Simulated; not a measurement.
# O_i in Na₂WO₄: formation energy and charge states

An O interstitial, placed in a void with 6 neighbours (O_i) in Na₂WO₄ (Fd3̄m), in a supercell of 56 atoms. The energies are PBEsol results of an electronic-structure code. Formation energies are given with chemical potentials of the pure elements. For O this is the O-rich limit, where the defect costs the least; other conditions shift all charge states alike. The solid line is the lowest formation energy, dotted lines continue each charge state, and the slope is the charge.

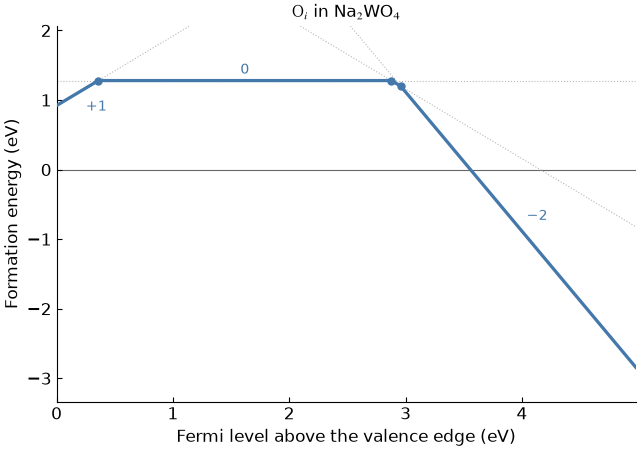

As the Fermi level rises through the gap, the lowest state goes +1 → 0 → −1 → −2. The transition levels are ε(+1/0) = 0.36 eV, ε(0/−1) = 2.88 eV and ε(−1/−2) = 2.96 eV above the valence edge. The range of −1 is narrower than the shift that the finite-size corrections give these levels, so it is uncertain. The formation energy is negative above about 3.6 eV; the crystal would take up the defect until the Fermi level leaves that range.

```
charge state  formation energy at the valence edge (eV)  at the conduction edge (eV)
          +1                                       0.92                         5.90
           0                                       1.28                         1.28
          −1                                       4.16                        −0.82
          −2                                       7.11                        −2.84
```

Charge states from +1 to −2 were run. Only this site was run; in some charge states another one may be lower. Charged states carry corrections for the periodic images and the potential's zero, of up to 1.03 eV. The gap of 4.98 eV is that of PBEsol, which is as a rule too small; with a hybrid functional levels can move by an eV or more too.

Values given without a source come from calculations.

Measured cost of this study's runs, whether or not they are used above, all on 4 threads of Arm Neoverse V1, shared host:

| run | level | formula | atoms | charge | k-mesh | cutoff | runs | wall time |
| --- | --- | --- | --- | --- | --- | --- | --- | --- |
| relaxation of atoms | PBEsol | Na16W8O33 | 57 | -2 to 0 | 1×1×1 | 420 eV | 2 | 1.7 to 3.2 min each |
| relaxation of atoms | PBEsol, spin-polarised | Na16W8O33 | 57 | -2 to +1 | 1×1×1 | 420 eV | 4 | 6.9 to 9.3 min each |
| relaxation of atoms | PBEsol | Na2WO4 | 56 | 0 | 1×1×1 | 420 eV | 1 | 12 s |
| SCF and bands | PBEsol | Na2WO4 | 14 | 0 | 5×5×5 | 420 eV | 2 | 6 s each |
| SCF, from a saved state | PBEsol | Na16W8O33 | 57 | -2 to 0 | 2×2×2 | 420 eV | 6 | 53 to 84 s each |
| SCF and fields at the nuclei, from a saved state | PBEsol, spin-polarised | Na16W8O33 | 57 | -2 to +1 | 2×2×2 | 420 eV | 4 | 2.2 to 2.4 min each |
| SCF | PBEsol | Na2WO4 | 56 | 0 | 2×2×2 | 420 eV | 1 | 9.6 s |
| place-levels (post-processing) | PBEsol | Na16W8O33 | 57 | 0 | – | – | 1 | 0.69 s |

Each time is that of one step. Some steps read the files of earlier runs, which need not all be listed here.
